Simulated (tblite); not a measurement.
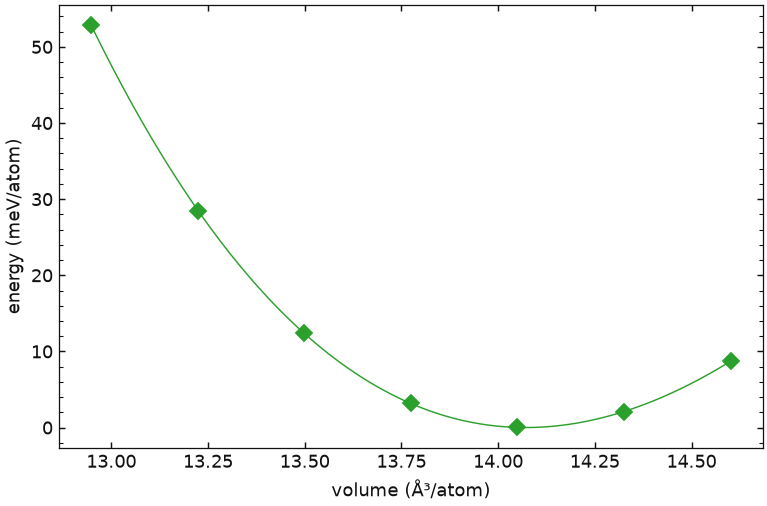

Plotted: energy against volume for Ta₂C, space group P-3m1 (No. 164).

The given structure:
```
CELL_PARAMETERS angstrom
3.10590 0.00000 0.00000
-1.55295 2.68979 0.00000
0.00000 0.00000 4.94640
ATOMIC_POSITIONS crystal
Ta 0.66667 0.33333 0.74799
Ta 0.33333 0.66667 0.25201
C 0.00000 0.00000 0.00000
```

Computed with tblite 0.8.0: tight-binding or semiempirical theory, no spin polarisation; energies at scaled volumes of the given cell, shape and fractions fixed, counted from the fit's minimum, third-order Birch-Murnaghan fit. Level: GFN1-xTB.

```
         setting                                   value
          k mesh                                   1×1×1
     occupations                             Fermi–Dirac
  smearing width                                 0.05 eV
      potentials  the method's own minimal valence basis
program settings                         supercell 4,4,2
```

This calculation gives: equilibrium volume 14.07 Å³/atom and bulk modulus 153 GPa.

Now C is replaced by N on all its sites, which gives Ta₂N in the same structure. What happens?

The equilibrium volume falls from 14.07 to 13.38 Å³/atom (−4.9 %) and the bulk modulus rises from 153 to 157 GPa (+2.6 %).

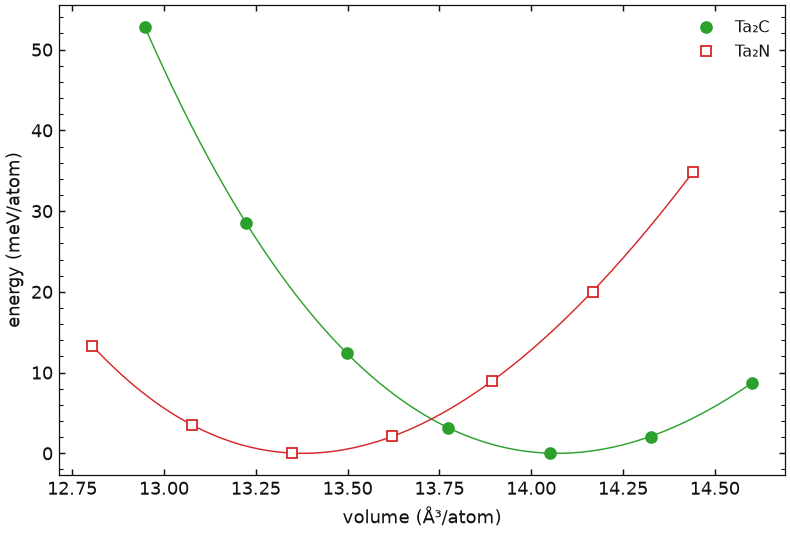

The two results together.

For both, limits of the calculation: gamma point supercell; shape and atomic fractions are frozen while scaling, which makes layered, chain and framework solids too stiff.

V0 and the bulk modulus come from third-order Birch–Murnaghan fits.

Cost: 16 timed runs behind this needed 6.6 to 57 s of wall time each (median 7.8 s), on one thread of Arm Neoverse V1 or Arm Neoverse V2. The hosts were shared with other jobs.
